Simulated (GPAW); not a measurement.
## Quasiparticle gap of CdI2 (P-3m1) in GPAW

Aim: the G0W0 gap of CdI2 (P-3m1) on PBE, step by step.

Calculated with GPAW 26.7.0; PBE and many-body steps on it, plane waves.

## Step 1: Set-up

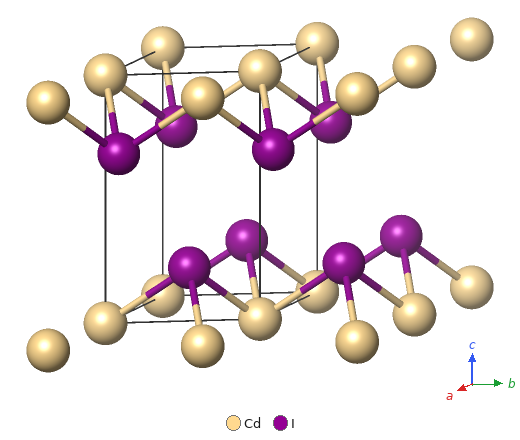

The starting structure, seen slightly off an axis (cadmium orange, iodine purple). 2×2×1 cells are drawn. Bonds to atoms that aren't drawn are left out. Some periodic images of atoms are drawn too.

As a file:

```cif
data_structure
_symmetry_space_group_name_H-M 'P-3m1'
_symmetry_Int_Tables_number 164
_cell_length_a 4.2440
_cell_length_b 4.2440
_cell_length_c 6.8590
_cell_angle_alpha 90.000
_cell_angle_beta 90.000
_cell_angle_gamma 120.000
_cell_volume 106.99
loop_
_atom_site_label
_atom_site_type_symbol
_atom_site_symmetry_multiplicity
_atom_site_Wyckoff_symbol
_atom_site_fract_x
_atom_site_fract_y
_atom_site_fract_z
_atom_site_occupancy
Cd1 Cd 1 a 0.00000 0.00000 0.00000 1
I1 I 2 d 0.33333 0.66667 0.24920 1
```

The cell and positions come from the Crystallography Open Database and are kept as given unless a step says otherwise. Spin-orbit coupling is left out unless a step names it.

## Step 2: Ground state

This step: GPAW 26.7.0; DFT, PBE, plane waves, PAW.

The ground-state density comes first.

File run.py:

```python
import json
import numpy as np
from gpaw.mpi import world
from ase import Atoms
from gpaw import GPAW, PW, FermiDirac

atoms = Atoms(['Cd', 'I', 'I'],
    cell=[[4.2440000000, 0.0000000000, 0.0000000000],
      [-2.1220000000, 3.6754118137, 0.0000000000],
      [0.0000000000, 0.0000000000, 6.8590000000]],
    scaled_positions=[[0.0000000000, 0.0000000000, 0.0000000000],
      [0.3333333333, 0.6666666667, 0.2492000000],
      [0.6666666667, 0.3333333333, 0.7508000000]],
    pbc=(True, True, True))
calc = GPAW(mode=PW(450),
    xc='PBE',
    kpts={'size': (6, 6, 4), 'gamma': True},
    occupations=FermiDirac(0.001),
    nbands=-7,
    convergence={'density': 1e-6, 'bands': -3},
    maxiter=100,
    txt='gs.txt')
atoms.calc = calc
res = {'energy': atoms.get_potential_energy()}
kpts = calc.get_ibz_k_points()
res['kpts'] = kpts
res['eigenvalues'] = [calc.get_eigenvalues(kpt=k) for k in range(len(kpts))]
res['n_electrons'] = calc.get_number_of_electrons()
calc.write('gs.gpw')

if world.rank == 0:
    with open('result.json', 'w') as f:
        json.dump(res, f, default=lambda x: x.tolist())
```

Started as:

```sh
mpirun -n 4 gpaw python run.py
```

Numbers of over 12 decimals in the logs are rounded to 6 here.

Output:

```text
__  _  _
 | _ |_)|_||  |
 |__||  | ||/\| - 26.7.0

Input parameters:
  mode=PW(ecut=450.000000),
  convergence={'density': 1e-06, 'bands': -3},
  kpts=MonkhorstPack(size=(6, 6, 4), gamma=True),
  maxiter=100,
  nbands=-7,
  occupations=Occupations(name='fermi-dirac', width=0.001, fixmagmom=False),
  xc=XC(name='PBE')
  [... matrices ...]
Diagonalizing LCAO Hamiltonian
Converting LCAO to pw mode

             I

         I

       Cd

Atoms  # Å, Bohr magnetons
|   | symbol |         x |        y |        z |    initial magnetic moments |
| 0 |     Cd |  0.000000 | 0.000000 | 0.000000 | ( 0.0000,  0.0000,  0.0000) |
| 1 |      I | -0.000000 | 2.450275 | 1.709263 | ( 0.0000,  0.0000,  0.0000) |
| 2 |      I |  2.122000 | 1.225137 | 5.149737 | ( 0.0000,  0.0000,  0.0000) |

Unit cell  # Å
| periodic |         x |        y |        z |  lengths |     angles |
|      yes |  4.244000 | 0.000000 | 0.000000 | 4.244000 |  90.000000 |
|      yes | -2.122000 | 3.675412 | 0.000000 | 4.244000 |  90.000000 |
|      yes |  0.000000 | 0.000000 | 6.859000 | 6.859000 | 120.000000 |

Number of symmetries: 12
Symmetry operations  # r_c * U_cc + t_c -> r_c
|    | kind |            matrix            |
|  0 |  σ   |  1, 1, 0,  0,-1, 0,  0, 0, 1 |
|  1 |  S6  |  1, 1, 0, -1, 0, 0,  0, 0,-1 |
|  2 |  E   |  1, 0, 0,  0, 1, 0,  0, 0, 1 |
|  3 |  C2  |  1, 0, 0, -1,-1, 0,  0, 0,-1 |
|  4 |  C2  |  0, 1, 0,  1, 0, 0,  0, 0,-1 |
|  5 |  C3  |  0, 1, 0, -1,-1, 0,  0, 0, 1 |
|  6 |  S6  |  0,-1, 0,  1, 1, 0,  0, 0,-1 |
|  7 |  σ   |  0,-1, 0, -1, 0, 0,  0, 0, 1 |
|  8 |  σ   | -1, 0, 0,  1, 1, 0,  0, 0, 1 |
|  9 |  i   | -1, 0, 0,  0,-1, 0,  0, 0,-1 |
| 10 |  C3  | -1,-1, 0,  1, 0, 0,  0, 0, 1 |
| 11 |  C2  | -1,-1, 0,  0, 1, 0,  0, 0,-1 |

BZ-sampling:
  Number of BZ points: 144
  Number of IBZ points: 24

  Monkhorst-Pack size: [6, 6, 4]
  Monkhorst-Pack shift: [0.083333, 0.083333, 0.125]

K-points  # in reciprocal-cell coordinates
|     |                                coordinates |     weight |
|   0 | (  0.00000000,   0.00000000,   0.00000000) | 0.00694444 |
|   1 | (  0.00000000,   0.00000000,   0.25000000) | 0.01388889 |
|   2 | (  0.00000000,   0.00000000,   0.50000000) | 0.00694444 |
|   3 | (  0.16666667,   0.00000000,  -0.25000000) | 0.04166667 |
|   4 | (  0.16666667,   0.00000000,   0.00000000) | 0.04166667 |
|   5 | (  0.16666667,   0.00000000,   0.25000000) | 0.04166667 |
|   6 | (  0.16666667,   0.00000000,   0.50000000) | 0.04166667 |
|   7 | (  0.33333333,  -0.16666667,   0.00000000) | 0.04166667 |
|   8 | (  0.33333333,  -0.16666667,   0.25000000) | 0.08333333 |
|   9 | (  0.33333333,  -0.16666667,   0.50000000) | 0.04166667 |
| ... |                                            |            |
|  23 | (  0.50000000,   0.50000000,   0.50000000) | 0.02083333 |

Plane wave coefficients: 2340
Cutoff: 450.000000 eV

Spin-components: 1 (collinear spins)
Bands:           20
Projectors:      16
Spin-degeneracy: 2
Datatype:        complex128

  Storage: CPU
  Wave functions: 17_825_280 bytes (4_456_320 per core)
  Projectors: 20_499_072 bytes (5_124_768 per core)
  [... matrices ...]
Parallelization:
  kpt:    4
  domain: 1
  band:   1

Density:
  Valence electrons: 26.0
  Components: 1
  Grid points: [21 21 35]
  Charge: 0.0  # |e|

Potential:
  Grid points: [21 21 35]

species:
  Cd:
    name:    Cadmium
    Z:       48.0
    valence: 12
    core:    36
    charge:  0.0  # [|e|]
    compensation charges:
      type: gauss
      rc: 0.38  # [Å]
      lmax: 2
    cutoffs:
      filter: 2.12  # [Å]
      core: 2.62  # [Å]
    projectors
    | kind |    occ | energy [eV] | rcut [Å] |
    |   5s |  2.000 |      -5.655 |    1.191 |
    |   5p |  0.000 |      -1.186 |    1.228 |
    |   4d | 10.000 |     -11.739 |    1.164 |
    |    s |        |      21.556 |    1.191 |
    |    p |        |      26.026 |    1.228 |
    |    d |        |      15.473 |    1.164 |

    Using partial waves for Cd as LCAO basis

  I:
    name:    Iodine
    Z:       53.0
    valence: 7
    core:    46
    charge:  0.0  # [|e|]
    compensation charges:
      type: gauss
      rc: 0.37  # [Å]
      lmax: 2
    cutoffs:
      filter: 2.06  # [Å]
      core: 2.90  # [Å]
    projectors
    | kind |    occ | energy [eV] | rcut [Å] |
    |   5s |  2.000 |     -17.382 |    1.164 |
    |   5p |  5.000 |      -7.088 |    1.164 |
    |    s |        |       9.829 |    1.164 |
    |    p |        |      20.123 |    1.164 |
    |    d |        |       0.000 |    1.164 |

    Using partial waves for I as LCAO basis

Reference energy: -539254.709669  # eV

eigensolver:
  PPCG
  Converge bands: -3
  niter=2

density mixing:
  MSR1-Mixer
  Pratt-step length: 0.05
  Maximum mixing coefficient: 0.75
  Old densities: 10
  SVD Regularization: 0.005
  Good broyden scale: 1.0
  Trust region scale: 1.0
  Backstep threshold: 4.0
  History deletion threshold: 6.0
  Fourier metric: weight=20.0, sigma=0.015

occupation numbers:
  Fermi-Dirac:
    width: 0.0010  # eV

poisson solver:
  ecut: 3600.000000  # eV

xc functional:
  name: PBE with 2 nearest neighbor stencil

Initialization done in: 1.082 s

convergence criteria:
- Maximum integral of absolute [dens]ity change: 1e-06 electrons / valence electron
- Maximum [total energy] change in last 3 cyles: 0.0005 eV / valence electron
- Maximum integral of absolute [eigenst]ate change: 4e-08 eV^2 / valence electron
maximum number of iterations: 100

SCF iterations
|iter     |     time |      energy | eigst |  dens |
|iter:   1|  |   -5.939395 | +0.48 |       |
|iter:   2|  |   -5.859430 | -0.66 | -1.32 |
|iter:   3|  |   -5.615463 | -1.43 | -1.36 |
|iter:   4|  |   -5.612989 | -3.26 | -1.88 |
|iter:   5|  |   -5.613009c| -3.89 | -2.44 |
|iter:   6|  |   -5.613037c| -5.49 | -3.08 |
|iter:   7|  |   -5.613039c| -6.50 | -3.67 |
|iter:   8|  |   -5.613039c| -7.34 | -4.10 |
|iter:   9|  |   -5.613039c| -7.68c| -4.72 |
|iter:  10|  |   -5.613039c| -8.46c| -5.43 |
|iter:  11|  |   -5.613039c| -9.07c| -6.13c|

Converged in 11 steps
SCF loop duration: 5.775 s (0.525 s/step)
Energy contributions relative to reference atoms: (reference = -539254.709669)
  [... matrices ...]
Energy contributions:
  Kinetic:          24.831608
  Coulomb:         -22.098768
  Zero:              0.057980
  External:          0.000000
  Xc:               -8.403860
  Entropy:          -0.000000
  Spinorbit:         0.000000
  ----------------------------
  Free energy:      -5.613039
  Extrapolated:     -5.613039

dipole moment: (-6.938944, -12.018604, -22.428943)  # |e|*Ang

Fermi level: 4.311
Eigenvalues  # (at kpt = [0.000, 0.000, 0.000])
| band index |      eig [eV] | occ [0-2] |
|          0 |        -9.208 |     2.000 |
|        ... |               |           |
|          5 |        -4.432 |     2.000 |
|          6 |        -4.432 |     2.000 |
|          7 |        -0.840 |     2.000 |
|          8 |         2.578 |     2.000 |
|          9 |         2.578 |     2.000 |
|         10 |         2.746 |     2.000 |
|         11 |         2.746 |     2.000 |
|         12 |         2.758 |     2.000 |
|         13 |         5.396 |     0.000 |
|         14 |         7.359 |     0.000 |
|         15 |         9.255 |     0.000 |
|         16 |         9.255 |     0.000 |
|         17 |        11.361 |     0.000 |
|         18 |        12.034 |     0.000 |
|         19 |        12.150 |     0.000 |

Gap: 2.404 eV
Transition (v -> c):
  (s=0, k=2, n=12, [0.00, 0.00, 0.50]) -> (s=0, k=23, n=13, [0.50, 0.50, 0.50])
Direct/indirect transitions are different
Direct gap: 2.637 eV
Transition at: (s=0, k=0, n=12, [0.00, 0.00, 0.00])
# Writing to gs.gpw (mode='')
  [... matrices ...]
```

It took 9.1 s on 4 MPI ranks of Arm Neoverse V1, shared host; peak memory 0.67 GiB; 36 s of CPU time.

This step gave:

* total energy: -5.613 eV
* gap: 2.404 eV
* k of the valence top: 0, 0, 0.5
* k of the conduction bottom: 0.5, 0.5, 0.5
* least direct gap: 2.637 eV

The gap is indirect, with the least direct gap 0.23 eV higher.

## Step 3: Empty states on the mesh, 3×3×2 mesh, 370 bands

The sums over transitions need many empty states on a uniform mesh; this step solves for them.

File run.py:

```python
import json
import numpy as np
from gpaw.mpi import world
from gpaw import GPAW

calc = GPAW('gs.gpw').fixed_density(kpts={'size': (3, 3, 2), 'gamma': True},
    parallel={'domain': 1, 'band': 1},
    txt='nscf.txt')
calc.diagonalize_full_hamiltonian(nbands=370)
calc.write('full.gpw', mode='all')
res = {}
kpts = calc.get_ibz_k_points()
res['kpts'] = kpts
res['eigenvalues'] = [calc.get_eigenvalues(kpt=k) for k in range(len(kpts))]
res['n_electrons'] = calc.get_number_of_electrons()

if world.rank == 0:
    with open('result.json', 'w') as f:
        json.dump(res, f, default=lambda x: x.tolist())
```

Started as:

```sh
mpirun -n 4 gpaw python run.py
```

Output:

```text
Diagonalizing LCAO Hamiltonian
Converting LCAO to pw mode
convergence criteria:
- Maximum integral of absolute [eigenst]ate change: 4e-08 eV^2 / valence electron
maximum number of iterations: 100

SCF iterations
|iter     |     time |      energy | eigst |  dens |
|iter:   1|  |             | +0.37 |       |
|iter:   2|  |             | -0.61 |       |
|iter:   3|  |             | -1.99 |       |
|iter:   4|  |             | -3.36 |       |
|iter:   5|  |             | -4.47 |       |
|iter:   6|  |             | -5.78 |       |
|iter:   7|  |             | -6.89 |       |
|iter:   8|  |             | -7.57c|       |
SCF steps: 8
  __  _  _
 | _ |_)|_||  |
 |__||  | ||/\| - 26.7.0

Input parameters:
  mode=PW(ecut=450.000000),
  convergence={'density': 1e-06, 'bands': -3},
  gpts=array([21, 21, 35]),
  kpts=MonkhorstPack(size=(3, 3, 2), gamma=True),
  maxiter=100,
  nbands=20,
  occupations=Occupations(name='fermi-dirac', width=0.001, fixmagmom=False),
  parallel={'domain': 1, 'band': 1},
  xc=XC(name='PBE')
Matrix size: 2321x2321
# Writing to full.gpw (mode='all')
  [... matrices ...]

timing:  # [seconds]
  Total: 32.566  # ━━━━━━━━━━━━━━━━━━━━━━━━━━━━━━━━━━━━━━━━━━━━━━━━━━━━━━━━━━
```

Wall time 37 s (4 MPI ranks); peak memory 2 GiB.

This step gave:

```yaml
gap: 2.504 eV
k_of_the_valence_top: 0, 0, 0.5
k_of_the_conduction_bottom: 0, 0, 0
least_direct_gap: 2.637 eV
k_points_computed: 6
lowest_point_of_the_top_converged_band_above_the_valence_top: 122.2746 eV
```

On this mesh the gap is 2.504 eV. The earlier step found 2.404 eV, so this mesh misses an edge.

## Step 4: Screening and self-energy, 3×3×2 mesh, 167 bands, screening to 78 eV

Now the one-shot GW correction: screening in the RPA, then the self-energy of the levels asked for.

This step: G0W0 on PBE, plane waves, PAW.

File run.py:

```python
import json
import numpy as np
from gpaw.mpi import world
from gpaw.response.g0w0 import G0W0

gw = G0W0('full.gpw',
    filename='gw',
    kpts=[0, 1],
    bands=(11, 15),
    ecut=78,
    nbands=167,
    integrate_gamma='WS',
    ppa=True)
gw.calculate()
res = {mode: {k: v for k, v in r.items() if k != 'sigma_eskwn'}
       for mode, r in gw.all_results.items()}

if world.rank == 0:
    with open('result.json', 'w') as f:
        json.dump(res, f, default=lambda x: x.tolist())
```

Started as:

```sh
mpirun -n 4 gpaw python run.py
```

Output:

```text
Using integrator: PointIntegrator
FrequencyGridDescriptor(from 0.000+0.000j to 0.000+27.211j eV, 2 points)
Nonperiodic BCs:  [False False False]
Using integrator: PointIntegrator
FrequencyGridDescriptor(from 0.000+0.000j to 0.000+27.211j eV, 2 points)
Nonperiodic BCs:  [False False False]
  ___  _ _ _
 |   || | | |
 | | || | | |
 |__ ||_____|
 |___|

BZ k-points: Symmetries present (total): 12

  [... matrices ...]
18 k-points: 3 x 3 x 2 Monkhorst-Pack grid + [0.000000,0.000000,1/4]
6 k-points in the irreducible part of the Brillouin zone
       k-points in crystal coordinates                weights
   0:     0.00000000    0.00000000    0.00000000          1/18
   1:     0.00000000    0.00000000    0.50000000          1/18
   2:     0.33333333    0.00000000    0.00000000          6/18
   3:     0.33333333    0.00000000    0.50000000          6/18
   4:     0.33333333    0.33333333    0.00000000          2/18
   5:     0.33333333    0.33333333    0.50000000          2/18

Distributing spins, k-points and bands (1 x 2 x 4) over 4 processes
Number of blocks: 1

Quasi particle states:
k-points (IBZ indices): [0, 1]
Band range: (11, 15)
  [... matrices ...]
Computational parameters:
Plane wave cut-off: 78 eV
Number of bands: 167
Coulomb cutoff: None
Broadening: 0.1 eV

fxc modes: GW
Kernel: RPA
Using Godby-Needs plasmon-pole approximation:
  Fitting energy: i*E0, E0 = 1.000 Hartree
Summing all q:

Calculating screened Coulomb potential
No Coulomb truncation
FrequencyGridDescriptor(from 0.000+0.000j to 0.000+27.211j eV, 2 points)
Removing empty qpoint cache files...

Calculating chi0 body with:
    Ground state adapter containing:
    Number of spins: 1
    Number of kpoints: 18
    Number of irreducible kpoints: 6
    Number of completely occupied states: 13
    Number of partially occupied states: 13
    Occupied states memory: 3.061752 M / cpu

    Linear response parametrization:
    q_c: [0.0, 0.0, 0.0]
    Number of frequency points: 2
    Planewave cutoff: 78.0
    Number of bands: 167
    Number of planewaves: 159
    Broadening (eta): 1e-06
    comm.size: 4
    kncomm.size: 4
    blockcomm.size: 1

    Memory estimate of potentially large arrays:
        chi0_wGG: 0.771515 M / cpu
Integrating chi0 body.

Symmetries of q_c:
    Direct symmetries (Uq -> q): 12
    Indirect symmetries (TUq -> q): 0
In total 12 allowed symmetries.

  [... matrices ...]
6 groups of equivalent kpoints. 66.666667% reduction.

Integral kind: response function
Integrating chi0 head and wings.

Symmetries of q_c:
    Direct symmetries (Uq -> q): 12
    Indirect symmetries (TUq -> q): 0
In total 12 allowed symmetries.

  [... matrices ...]
6 groups of equivalent kpoints. 66.666667% reduction.

Integral kind: response function wings

Calculating chi0 body with:
    Ground state adapter containing:
    Number of spins: 1
    Number of kpoints: 18
    Number of irreducible kpoints: 6
    Number of completely occupied states: 13
    Number of partially occupied states: 13
    Occupied states memory: 3.061752 M / cpu

[... the further q-points ...]

Results:
f:      Occupation numbers
eps:     KS-eigenvalues [eV]
vxc:     KS vxc [eV]
exx:     Exact exchange [eV]
sigma:   Self-energies [eV]
dsigma:  Self-energy derivatives
Z:       Renormalization factors
qp:      QP-energies [eV]

k-point 0 (0): (0.000, 0.000, 0.000)                GW
band       f     eps     vxc     exx   sigma  dsigma       Z      qp
                                                                   GW
  11   1.000   2.746 -16.015 -18.843   2.019  -0.255   0.797   2.101
  12   1.000   2.758 -15.114 -17.773   1.878  -0.257   0.795   2.137
  13   0.000   5.396 -13.292  -9.172  -3.362  -0.219   0.820   6.018
  14   0.000   7.359  -9.936  -5.792  -3.683  -0.214   0.824   7.739

k-point 1 (1): (0.000, 0.000, 0.500)                GW
band       f     eps     vxc     exx   sigma  dsigma       Z      qp
                                                                   GW
  11   1.000   2.892 -16.234 -19.005   1.990  -0.253   0.798   2.269
  12   1.000   2.892 -16.234 -19.005   1.990  -0.253   0.798   2.269
  13   0.000   6.519 -14.884 -10.473  -3.442  -0.230   0.813   7.307
  14   0.000   7.413 -10.297  -6.073  -3.718  -0.213   0.824   7.830
```

The job ended after 25 s (4 MPI ranks; peak memory 1.3 GiB).

Numbers from this step:

```
G0W0 gap on the points computed              : 3.749 eV
least direct G0W0 gap on the computed points : 3.881 eV
Z at the valence top                         : 0.7979
Z at the conduction bottom                   : 0.8203
starting gap on the mesh                     : 2.504 eV
k of the valence top                         : 0, 0, 0.5
k of the conduction bottom                   : 0, 0, 0
```

The gap on the mesh goes from 2.50 eV to 3.75 eV, a correction of +1.25 eV. The start differs from the 2.40 eV found before because the two sample other k points.

Limits: finite bands, cutoff and mesh; no spin-orbit coupling; coarse k mesh. v1 is the top filled band, c1 the lowest empty one. Levels before and after the correction, in eV, zero at the valence-band top of each column:

```
           conduction bottom  valence top
Kohn-Sham               2.50         0.00
     G0W0               3.75         0.00
```

```
                     level  energy (eV)
Kohn-Sham             Γ v2       -0.146
Kohn-Sham             Γ v1       -0.134
Kohn-Sham             Γ c1        2.504
Kohn-Sham             Γ c2        4.467
Kohn-Sham  (0 0 0.5) v2-v1        0.000
Kohn-Sham     (0 0 0.5) c1        3.627
Kohn-Sham     (0 0 0.5) c2        4.521
     G0W0             Γ v2       -0.169
     G0W0             Γ v1       -0.132
     G0W0             Γ c1        3.749
     G0W0             Γ c2        5.470
     G0W0  (0 0 0.5) v2-v1        0.000
     G0W0     (0 0 0.5) c1        5.038
     G0W0     (0 0 0.5) c2        5.561
```

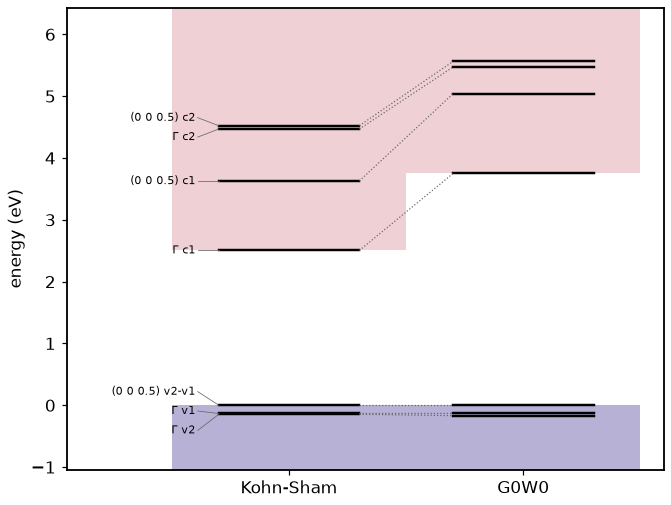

Levels before and after the correction. Shaded: valence and conduction bands.

## Step 5: Where the time went

Times are wall times on 4 MPI ranks of Arm Neoverse V1, shared host, good to a factor of about two.

```
                     step   time  share  memory (GiB)
             ground state  9.1 s   13 %          0.67
 empty states on the mesh   37 s   52 %           2.0
screening and self-energy   25 s   35 %           1.3
```

## Step 6: Results

```yaml
pbe_gap: 2.40 eV, indirect
g0w0_gap_on_the_mesh: 3.75 eV
g0w0_gap_over_the_zone_rigid_shift: 3.65 eV
gw_settings: 3×3×2 mesh, 167 bands, screening to 78 eV, Godby-Needs plasmon pole
known_limits: not at the basis limit; no spin-orbit coupling; coarse k mesh
```

In words: G0W0 moves the gap on the mesh from 2.50 eV to 3.75 eV (+1.25 eV), with Z of 0.80 and 0.82 at the edges. The mesh misses the band edges by 0.10 eV in all; a rigid shift gives 3.65 eV for the zone. Only 2 of the mesh's irreducible points were corrected, so a valley elsewhere could overtake. Bands and cutoff are finite, so the gap is not at the basis limit. The miss can reach some tenths of an eV and take either sign; the mesh is an error of its own. These stock PAW sets were not made for GW; the filled d or f shell of I lies in the frozen core, which bears on start and correction. In the G0W0 run levels were corrected at 2 k points alone, so a gap called «on the mesh» is the least over those, and an edge elsewhere would be missed. A denser mesh or path gives a starting gap of 2.40 eV: the GW mesh misses a band edge, so its gaps are not the fundamental one. The 3×3×2 mesh is coarse for this cell, which bears on the long-range parts of exchange and screening. The many-body steps are scalar-relativistic: spin-orbit coupling is not in them.

[Paths, hosts, dates, memory and timing lines, banners, echoed tables and standing remarks are left out of the program output.]

[Logs are printed without paths, hosts, clocks, repeated set-up lines and the standing remarks that a program may print on its own settings, such as how far it seeks lower states.]

[Runs of the session that timed out or met a known fault of the program may be left out.]

[Hosts, paths, dates, database ids (printed as entryN), source tags and the programs' standing remarks are cut or masked in the printed files.]
